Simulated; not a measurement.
**Geometry relaxation, with input and output: IrPt₃ (part 1 of 2)**

System: IrPt₃ (C2/m, 8 atoms in the cell).
Method: DFT PBEsol, scalar-relativistic, plane waves, PAW, no spin polarisation.

The structure was made by swapping elements on the sites of another compound; it need not be a known phase. It belongs to a series of runs on one base structure; here: Ge -> Ir on all its sites, cell and atoms relaxed. Figures and captions count atoms from 1; the log counts them from 0 in places.

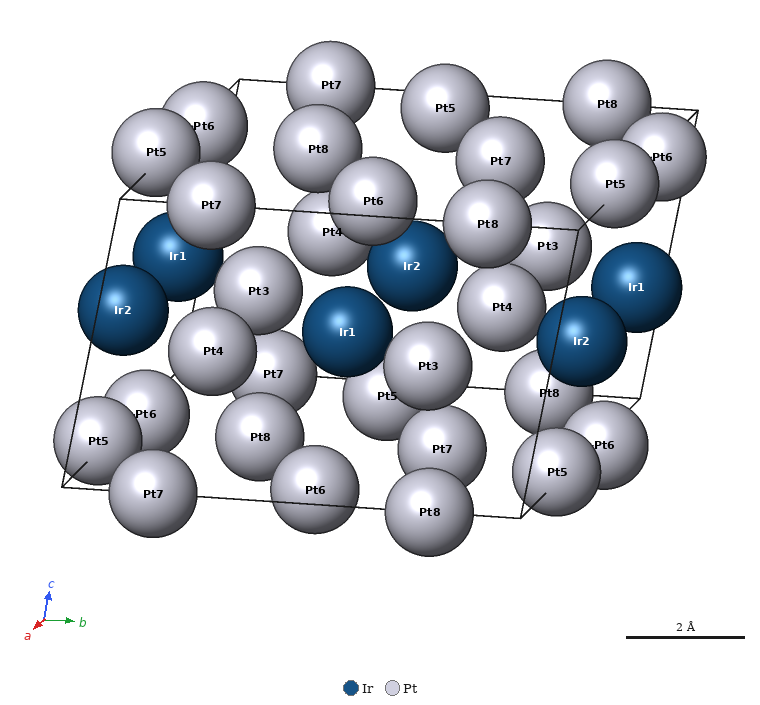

Fig. 1: The input geometry (spheres-only view of the cell 2 times as large as that of the calculation, set on its symmetry axes, seen slightly off an axis; atoms are numbered from 1 in the order of the input). An atom can appear more than once, as a periodic image.

Input
```yaml
crystal:
  lattice:
    - [4.0211138884, -4.0166143263, 0.0523170412]
    - [4.0211138884, 4.0166143263, 0.0523170412]
    - [-3.9594976539, 0.0, 3.9885688403]
  atoms:
    - { symbol: Ir, position: [0.2699037935, 0.2699037935, 0.4980212792] }
    - { symbol: Ir, position: [0.7300962065, 0.7300962065, 0.5019787208] }
    - { symbol: Pt, position: [0.265259514, 0.734740486, 0.5] }
    - { symbol: Pt, position: [0.734740486, 0.265259514, 0.5] }
    - { symbol: Pt, position: [0.7201047849, 0.7201047849, 0.0451531557] }
    - { symbol: Pt, position: [0.2798952151, 0.2798952151, 0.9548468443] }
    - { symbol: Pt, position: [0.8012390122, 0.1987609878, 0.0] }
    - { symbol: Pt, position: [0.1987609878, 0.8012390122, 0.0] }
basis:
  ecutwfc: 420
kpoints:
  mp_grid: { grid: [4, 4, 6] }
hamiltonian:
  xc: pbesol
scf:
  occupations: { method: gaussian, width: 0.1 }
output:
  forces: true
  stress: true
  eigenvalues: true
relax:
  adjacent_minimum: "off"
  f_tol: 0.05
  max_steps: 60
  cell: { stress_tol: 0.5 }
```

Machine: 2 threads of Arm Neoverse V1, 24 GiB of memory available, shared host.

Command:
```bash
dft run input.yaml --threads 2 --pin off --max-ram 5120MiB --backend cpu --events-out ev --progress --plain --runs-dir out
```

What the program printed
```
Engine: dft, aarch64-unknown-linux-gnu
Pseudopotentials: kind: paw
Pseudopotential: Ir, paw, valence charge 17, recommended cutoff 420 eV (normal), Ir.paw
Pseudopotential: Pt, paw, valence charge 18, recommended cutoff 420 eV (normal), Pt.paw
Functional definition: PBEsol
  exchange = pbesol_x
  correlation = pbesol_c
Crystal: 8 atoms, lattice volume = 130.505 Å³
Basis set: ecut = 420 eV, 2589 PW (Γ), exchange–correlation on 80×80×80 points (8 copies of the dense FFT grid, shifted against one another)
Bands: 86, of which v1, the nominal top of the filled ones, is band 71 counted from 1 (70 counted from 0)
Symmetry: 4 space group operations
Space group: C2/m (ITA 12), of the structure as read, at distance tolerance 5.1e-5 Å
k-points: 34 of 96
Non-local potential: Ir, projectors of the file, l = 0: 3, l = 1: 2, l = 2: 2, l = 3: 1
Non-local potential: Pt, projectors of the file, l = 0: 3, l = 1: 2, l = 2: 2, l = 3: 1
PAW form: soft (Blöchl's): semilocal exchange-correlation on the pseudo side does not see the compensation charge
PAW frozen core: Ir, regenerated for the run's functional, and the local potential with it (the file was generated under x = pbe(κ = 0.804, μ = 0.2195149727645171), c = pbe(β = 0.06672455060314922))
PAW frozen core: Pt, regenerated for the run's functional, and the local potential with it (the file was generated under x = pbe(κ = 0.804, μ = 0.2195149727645171), c = pbe(β = 0.06672455060314922))
PAW one-centre angular grid: Ir, 590 points (default); XC on 64 Gauss nodes
PAW one-centre angular grid: Pt, 590 points (default); XC on 64 Gauss nodes
Initial density: superposition of atomic densities (neutral atoms: chi_scale 0, normalization atom), corrected by the library's trained network
Initial wavefunctions: pseudopotential atomic-orbital guess
Functional: x = pbesol(κ = 0.804, μ = 0.12345679012345678), c = pbesol(β = 0.046)
SCF iter   1: F=—  HF=-97897.871998 eV  |F-HF|=—  |Δ(HF+E_count)|=         —  Δρ=1.09e-2  dr2=9.22e-2  ethr=1.77e-3  ⟨swp⟩=5.1  Hψ=9380  notcnv=0  defer=91
preconditioner: auto → Kerker (q_TF=auto, 2.767 Å⁻¹)  [metal: Δε(μ)=0.016 eV  Ē_g=7.592 eV  σ=0.100 eV  W_gap=0.09  n_scr=58 (ndim 8)  ℏωp=28.7 eV  f_vac=0.000  D(μ)=14.54/eV (n_scr^D=180)]
SCF iter   2: F=—  HF=-97897.860270 eV  |F-HF|=—  |Δ(HF+E_count)|=   1.17e-2  Δρ=5.64e-3  dr2=2.65e-2  ethr=6.50e-5  ⟨swp⟩=2.2  Hψ=3990  notcnv=0  defer=92
SCF iter   3: F=—  HF=-97897.854885 eV  |F-HF|=—  |Δ(HF+E_count)|=   5.39e-3  Δρ=7.39e-4  dr2=6.05e-4  ethr=1.87e-5  ⟨swp⟩=2.1  Hψ=3987  notcnv=0  defer=92
SCF iter   4: F=—  HF=-97897.854849 eV  |F-HF|=—  |Δ(HF+E_count)|=   3.68e-5  Δρ=1.44e-4  dr2=3.88e-5  ethr=4.26e-7  ⟨swp⟩=1.9  Hψ=3787  notcnv=0  defer=92
SCF iter   5: F=—  HF=-97897.854844 eV  |F-HF|=—  |Δ(HF+E_count)|=   4.60e-6  Δρ=3.82e-5  dr2=1.72e-6  ethr=2.73e-8  ⟨swp⟩=2.2  Hψ=3954  notcnv=0  defer=92
SCF iter   6: F=—  HF=-97897.854844 eV  |F-HF|=—  |Δ(HF+E_count)|=   2.42e-7  Δρ=8.82e-6  dr2=1.13e-7  ethr=1.21e-9  ⟨swp⟩=2.4  Hψ=4066  notcnv=0  defer=92
SCF iter   7: F=-97897.854844 eV  HF=-97897.854844 eV  |F-HF|=3.26e-9  |Δ(HF+E_count)|=   1.76e-8  Δρ=2.42e-6  dr2=7.26e-9  ethr=7.04e-11  ⟨swp⟩=8.1  Hψ=9767  notcnv=0
SCF 1 converged in 7 iterations: F = -97897.854844 eV  dr2 = 7.26e-9
  greatest PAW one-centre occupation: 1.000 electrons in one spin orbital (limit 2), on the Pt atom at site 7 (counted from 0), in its partial waves of l = 0
relax step   1: F+E_penalty+E_count = -97897.85484374 eV  Δ(F+E_penalty+E_count) = +0.000e0 eV  max|allowed force component| = 1.466e0 eV/Å  Δτ_max = 0.0000 Å  P = -12.945 GPa  Ω = 130.505 Å³  (7 SCF iters, dr2 threshold 1.00e-7 eV, accepted)
Crystal: 8 atoms, lattice volume = 114.734 Å³
Basis set: ecut = 420 eV, 2237 PW (Γ), exchange–correlation on 80×80×80 points (8 copies of the dense FFT grid, shifted against one another)
Initial density: handed on by an earlier stage of this run
Initial wavefunctions: those handed on with the density
iter 1 solved again at ethr=1.24e-3 eV; its pass at ethr=3.10e-3 eV (dr2=1.76e0 eV) is discarded
SCF iter   1: F=—  HF=-97899.579904 eV  |F-HF|=—  |Δ(HF+E_count)|=         —  Δρ=3.58e-2  dr2=1.76e0  ethr=1.24e-3  ⟨swp⟩=2.0  Hψ=14127  notcnv=0
preconditioner: auto → Kerker (q_TF=auto, 2.827 Å⁻¹)  [metal: Δε(μ)=0.015 eV  Ē_g=8.809 eV  σ=0.100 eV  W_gap=0.08  n_scr=54 (ndim 8)  ℏωp=30.6 eV  f_vac=0.000  D(μ)=13.32/eV (n_scr^D=170)]
SCF iter   2: F=—  HF=-97899.392759 eV  |F-HF|=—  |Δ(HF+E_count)|=   1.87e-1  Δρ=1.90e-2  dr2=5.15e-1  ethr=1.24e-3  ⟨swp⟩=1.0  Hψ=2925  notcnv=0
SCF iter   3: F=—  HF=-97899.309118 eV  |F-HF|=—  |Δ(HF+E_count)|=   8.36e-2  Δρ=2.18e-3  dr2=6.82e-3  ethr=3.63e-4  ⟨swp⟩=1.8  Hψ=3147  notcnv=0
SCF iter   4: F=—  HF=-97899.307076 eV  |F-HF|=—  |Δ(HF+E_count)|=   2.04e-3  Δρ=5.00e-4  dr2=4.54e-4  ethr=4.80e-6  ⟨swp⟩=2.3  Hψ=4240  notcnv=0  defer=1
SCF iter   5: F=—  HF=-97899.306989 eV  |F-HF|=—  |Δ(HF+E_count)|=   8.72e-5  Δρ=1.36e-4  dr2=2.02e-5  ethr=3.20e-7  ⟨swp⟩=2.3  Hψ=3967  notcnv=0  defer=1
SCF iter   6: F=—  HF=-97899.306983 eV  |F-HF|=—  |Δ(HF+E_count)|=   5.58e-6  Δρ=3.45e-5  dr2=1.37e-6  ethr=1.42e-8  ⟨swp⟩=2.3  Hψ=4214  notcnv=0  defer=1
SCF iter   7: F=-97899.306983 eV  HF=-97899.306983 eV  |F-HF|=2.61e-8  |Δ(HF+E_count)|=   3.07e-7  Δρ=8.61e-6  dr2=7.38e-8  ethr=5.63e-10  ⟨swp⟩=6.2  Hψ=10708  notcnv=0
SCF 2 converged in 7 iterations: F = -97899.306983 eV  dr2 = 7.38e-8
relax step   2: F+E_penalty+E_count = -97899.30698292 eV  Δ(F+E_penalty+E_count) = -1.452e0 eV  max|allowed force component| = 1.428e0 eV/Å  Δτ_max = 0.1863 Å  P = +15.073 GPa  Ω = 114.734 Å³  energy of the carried Pulay correction = +5.895e-3 eV  (7 SCF iters, dr2 threshold 8.00e-7 eV, accepted)
Crystal: 8 atoms, lattice volume = 118.758 Å³
Basis set: ecut = 420 eV, 2277 PW (Γ), exchange–correlation on 80×80×80 points (8 copies of the dense FFT grid, shifted against one another)
iter 1 solved again at ethr=2.33e-4 eV; its pass at ethr=3.10e-3 eV (dr2=3.31e-1 eV) is discarded
SCF iter   1: F=—  HF=-97900.292341 eV  |F-HF|=—  |Δ(HF+E_count)|=         —  Δρ=2.60e-2  dr2=3.31e-1  ethr=2.33e-4  ⟨swp⟩=2.0  Hψ=14267  notcnv=0
preconditioner: auto → Kerker (q_TF=auto, 2.811 Å⁻¹)  [metal: Δε(μ)=0.004 eV  Ē_g=8.471 eV  σ=0.100 eV  W_gap=0.02  n_scr=58 (ndim 8)  ℏωp=30.1 eV  f_vac=0.000  D(μ)=15.04/eV (n_scr^D=228)]
SCF iter   2: F=—  HF=-97900.231540 eV  |F-HF|=—  |Δ(HF+E_count)|=   6.08e-2  Δρ=1.46e-2  dr2=1.16e-1  ethr=2.33e-4  ⟨swp⟩=1.0  Hψ=2924  notcnv=0
SCF iter   3: F=—  HF=-97900.197013 eV  |F-HF|=—  |Δ(HF+E_count)|=   3.45e-2  Δρ=1.13e-3  dr2=1.05e-3  ethr=8.17e-5  ⟨swp⟩=2.0  Hψ=4244  notcnv=0
SCF iter   4: F=—  HF=-97900.196995 eV  |F-HF|=—  |Δ(HF+E_count)|=   1.77e-5  Δρ=2.10e-4  dr2=4.69e-5  ethr=7.36e-7  ⟨swp⟩=2.0  Hψ=4317  notcnv=0
SCF iter   5: F=—  HF=-97900.196960 eV  |F-HF|=—  |Δ(HF+E_count)|=   3.45e-5  Δρ=4.98e-5  dr2=4.64e-6  ethr=3.31e-8  ⟨swp⟩=2.0  Hψ=4214  notcnv=0
SCF iter   6: F=-97900.196959 eV  HF=-97900.196960 eV  |F-HF|=1.75e-7  |Δ(HF+E_count)|=   8.79e-7  Δρ=1.17e-5  dr2=2.86e-7  ethr=5.63e-10  ⟨swp⟩=5.8  Hψ=10915  notcnv=0
SCF 3 converged in 6 iterations: F = -97900.196959 eV  dr2 = 2.86e-7
  greatest PAW one-centre occupation: 1.000 electrons in one spin orbital (limit 2), on the Pt atom at site 5 (counted from 0), in its partial waves of l = 0
relax step   3: F+E_penalty+E_count = -97900.19695942 eV  Δ(F+E_penalty+E_count) = -8.900e-1 eV  max|allowed force component| = 4.747e-1 eV/Å  Δτ_max = 0.1954 Å  P = -0.796 GPa  Ω = 118.758 Å³  energy of the carried Pulay correction = +4.320e-3 eV  (6 SCF iters, dr2 threshold 8.00e-7 eV, accepted)
Crystal: 8 atoms, lattice volume = 117.177 Å³
Basis set: ecut = 420 eV, 2261 PW (Γ), exchange–correlation on 80×80×80 points (8 copies of the dense FFT grid, shifted against one another)
iter 1 solved again at ethr=7.26e-5 eV; its pass at ethr=3.10e-3 eV (dr2=1.03e-1 eV) is discarded
SCF iter   1: F=—  HF=-97900.279784 eV  |F-HF|=—  |Δ(HF+E_count)|=         —  Δρ=1.28e-2  dr2=1.02e-1  ethr=7.26e-5  ⟨swp⟩=1.9  Hψ=11980  notcnv=0
preconditioner: auto → Kerker (q_TF=auto, 2.817 Å⁻¹)  [metal: Δε(μ)=0.005 eV  Ē_g=8.601 eV  σ=0.100 eV  W_gap=0.03  n_scr=58 (ndim 8)  ℏωp=30.3 eV  f_vac=0.000  D(μ)=14.19/eV (n_scr^D=180)]
SCF iter   2: F=—  HF=-97900.263513 eV  |F-HF|=—  |Δ(HF+E_count)|=   1.63e-2  Δρ=7.16e-3  dr2=3.47e-2  ethr=7.22e-5  ⟨swp⟩=1.0  Hψ=2924  notcnv=0
SCF iter   3: F=—  HF=-97900.254584 eV  |F-HF|=—  |Δ(HF+E_count)|=   8.93e-3  Δρ=5.40e-4  dr2=2.17e-4  ethr=2.44e-5  ⟨swp⟩=2.0  Hψ=4127  notcnv=0
SCF iter   4: F=—  HF=-97900.254567 eV  |F-HF|=—  |Δ(HF+E_count)|=   1.69e-5  Δρ=1.07e-4  dr2=1.58e-5  ethr=1.53e-7  ⟨swp⟩=2.0  Hψ=4264  notcnv=0
SCF iter   5: F=—  HF=-97900.254564 eV  |F-HF|=—  |Δ(HF+E_count)|=   2.51e-6  Δρ=2.82e-5  dr2=1.54e-6  ethr=1.11e-8  ⟨swp⟩=2.5  Hψ=5053  notcnv=0
SCF iter   6: F=-97900.254564 eV  HF=-97900.254564 eV  |F-HF|=1.50e-8  |Δ(HF+E_count)|=   3.80e-7  Δρ=6.62e-6  dr2=4.24e-8  ethr=5.63e-10  ⟨swp⟩=5.6  Hψ=10508  notcnv=0
SCF 4 converged in 6 iterations: F = -97900.254564 eV  dr2 = 4.24e-8
relax step   4: F+E_penalty+E_count = -97900.25456396 eV  Δ(F+E_penalty+E_count) = -5.760e-2 eV  max|allowed force component| = 2.616e-1 eV/Å  Δτ_max = 0.0918 Å  P = +3.104 GPa  Ω = 117.177 Å³  energy of the carried Pulay correction = +4.933e-3 eV  (6 SCF iters, dr2 threshold 8.00e-7 eV, accepted)
Crystal: 8 atoms, lattice volume = 118.380 Å³
Basis set: ecut = 420 eV, 2317 PW (Γ), exchange–correlation on 80×80×80 points (8 copies of the dense FFT grid, shifted against one another)
iter 1 solved again at ethr=9.45e-6 eV; its pass at ethr=3.10e-3 eV (dr2=1.34e-2 eV) is discarded
SCF iter   1: F=—  HF=-97900.276298 eV  |F-HF|=—  |Δ(HF+E_count)|=         —  Δρ=3.59e-3  dr2=1.36e-2  ethr=9.45e-6  ⟨swp⟩=2.0  Hψ=11650  notcnv=0
preconditioner: auto → Kerker (q_TF=auto, 2.812 Å⁻¹)  [metal: Δε(μ)=0.007 eV  Ē_g=8.487 eV  σ=0.100 eV  W_gap=0.04  n_scr=58 (ndim 8)  ℏωp=30.1 eV  f_vac=0.000  D(μ)=14.44/eV (n_scr^D=180)]
SCF iter   2: F=—  HF=-97900.274801 eV  |F-HF|=—  |Δ(HF+E_count)|=   1.50e-3  Δρ=1.99e-3  dr2=4.33e-3  ethr=9.45e-6  ⟨swp⟩=1.0  Hψ=2924  notcnv=0
SCF iter   3: F=—  HF=-97900.274029 eV  |F-HF|=—  |Δ(HF+E_count)|=   7.73e-4  Δρ=1.86e-4  dr2=3.76e-5  ethr=3.05e-6  ⟨swp⟩=2.1  Hψ=4113  notcnv=0
SCF iter   4: F=—  HF=-97900.274021 eV  |F-HF|=—  |Δ(HF+E_count)|=   7.66e-6  Δρ=3.92e-5  dr2=3.01e-6  ethr=2.65e-8  ⟨swp⟩=2.6  Hψ=5209  notcnv=0
iter 5 did not close the SCF: its close was put off for the readings that it lacked (scf_convergence_deferred on its scf_iter line)
SCF iter   5: F=-97900.274020 eV  HF=-97900.274020 eV  |F-HF|=1.06e-7  |Δ(HF+E_count)|=   5.80e-7  Δρ=9.29e-6  dr2=1.61e-7  ethr=2.12e-9  ⟨swp⟩=2.3  Hψ=4169  notcnv=0
SCF iter   6: F=-97900.274020 eV  HF=-97900.274020 eV  |F-HF|=3.49e-9  |Δ(HF+E_count)|=   4.45e-8  Δρ=2.29e-6  dr2=7.39e-9  ethr=1.13e-10  ⟨swp⟩=2.3  Hψ=8883  notcnv=0
the search or the solves at the SCF's close seem to have found levels that the self-consistency loop had missed (the run counts 1). By its estimate they hold under 1e-12 electrons; where the run keeps them, the occupations were computed again with them
SCF 5 converged in 6 iterations: F = -97900.274020 eV  dr2 = 7.39e-9
relax step   5: F+E_penalty+E_count = -97900.27402031 eV  Δ(F+E_penalty+E_count) = -1.946e-2 eV  max|allowed force component| = 8.209e-3 eV/Å  Δτ_max = 0.0200 Å  P = -0.204 GPa  Ω = 118.380 Å³  energy of the carried Pulay correction = +4.466e-3 eV  (6 SCF iters, dr2 threshold 8.00e-7 eV, accepted)
Initial wavefunctions: pseudopotential atomic-orbital guess (no wavefunctions were taken with the density)
iter 1 solved again at ethr=3.58e-8 eV; its pass at ethr=3.10e-3 eV (dr2=5.08e-5 eV) is discarded
SCF iter   1: F=—  HF=-97900.268631 eV  |F-HF|=—  |Δ(HF+E_count)|=         —  Δρ=2.90e-4  dr2=1.55e-5  ethr=3.58e-8  ⟨swp⟩=3.2  Hψ=16509  notcnv=0
preconditioner: auto → Kerker (q_TF=auto, 2.812 Å⁻¹)  [metal: Δε(μ)=0.004 eV  Ē_g=8.494 eV  σ=0.100 eV  W_gap=0.02  n_scr=58 (ndim 8)  ℏωp=30.1 eV  f_vac=0.000  D(μ)=14.49/eV (n_scr^D=180)]
SCF iter   2: F=—  HF=-97900.268636 eV  |F-HF|=—  |Δ(HF+E_count)|=   4.52e-6  Δρ=1.52e-4  dr2=3.97e-6  ethr=1.09e-8  ⟨swp⟩=1.0  Hψ=2924  notcnv=0
SCF iter   3: F=—  HF=-97900.268633 eV  |F-HF|=—  |Δ(HF+E_count)|=   2.77e-6  Δρ=7.52e-6  dr2=1.49e-8  ethr=2.79e-9  ⟨swp⟩=3.0  Hψ=5350  notcnv=0
iter 4 did not close the SCF: its close was put off for the readings that it lacked (scf_convergence_deferred on its scf_iter line)
SCF iter   4: F=-97900.268633 eV  HF=-97900.268633 eV  |F-HF|=1.46e-11  |Δ(HF+E_count)|=   7.64e-9  Δρ=7.84e-7  dr2=3.11e-10  ethr=1.05e-11  ⟨swp⟩=2.1  Hψ=4568  notcnv=0
iter 5 did not close the SCF: its close was put off for the readings that it lacked (scf_convergence_deferred on its scf_iter line)
SCF iter   5: F=-97900.268633 eV  HF=-97900.268633 eV  |F-HF|=0.00e0  |Δ(HF+E_count)|=  7.28e-11  Δρ=1.52e-7  dr2=3.07e-11  ethr=1.00e-12  ⟨swp⟩=1.0  Hψ=2924  notcnv=0
SCF iter   6: F=-97900.268633 eV  HF=-97900.268633 eV  |F-HF|=1.46e-11  |Δ(HF+E_count)|=    0.00e0  Δρ=3.60e-8  dr2=2.15e-12  ethr=1.00e-12  ⟨swp⟩=1.0  Hψ=5984  notcnv=0
SCF 6 converged in 6 iterations: F = -97900.268633 eV  dr2 = 2.15e-12
relax step   6: F+E_penalty+E_count = -97900.26863321 eV  Δ(F+E_penalty+E_count) = +5.387e-3 eV  max|allowed force component| = 8.211e-3 eV/Å  Δτ_max = 0.0000 Å  P = -0.178 GPa  Ω = 118.380 Å³  stress off target by 2.07e-1 GPa  SCF on the basis re-selected at this cell (its energy is not comparable with the rows above)  (6 SCF iters)
```

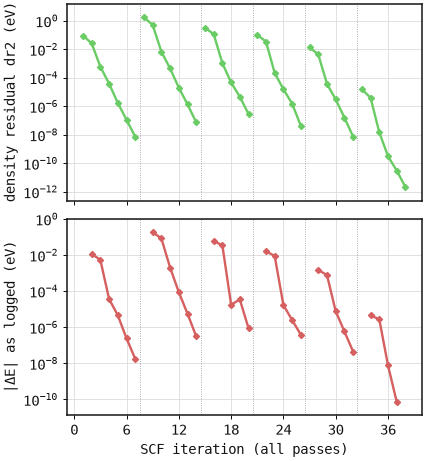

Fig. 2: Convergence of the self-consistent field: density residual dr2 and size of the energy change against the SCF iteration. The dotted lines part the SCF passes of the relaxation: geometry steps, rejected trials and re-solves on a re-selected basis. The 6 passes take 6 to 7 iterations each, 38 in all.

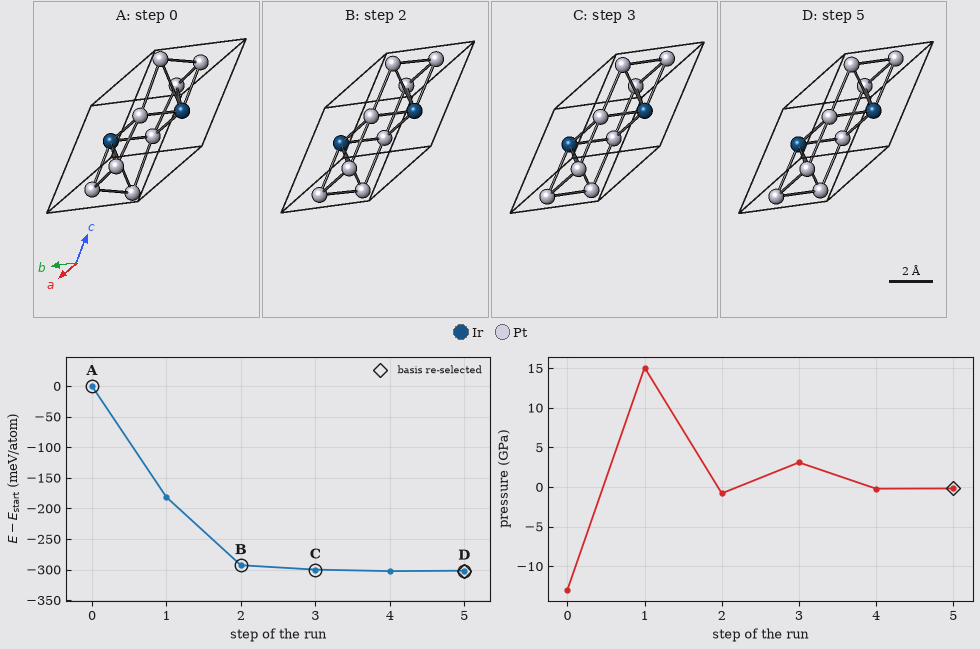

Fig. 3: Frames of the relaxation (ball-and-stick view of the cell of the calculation, seen at an oblique angle) above the curves, on which the letters mark them (the first geometry is step 0 here and step 1 in the log).

The PBEsol cell relaxation behind this (8 atoms in its input) took 75 s (wall time) on 2 threads of Arm Neoverse V1. The machine was shared with other jobs. The program was a development build.
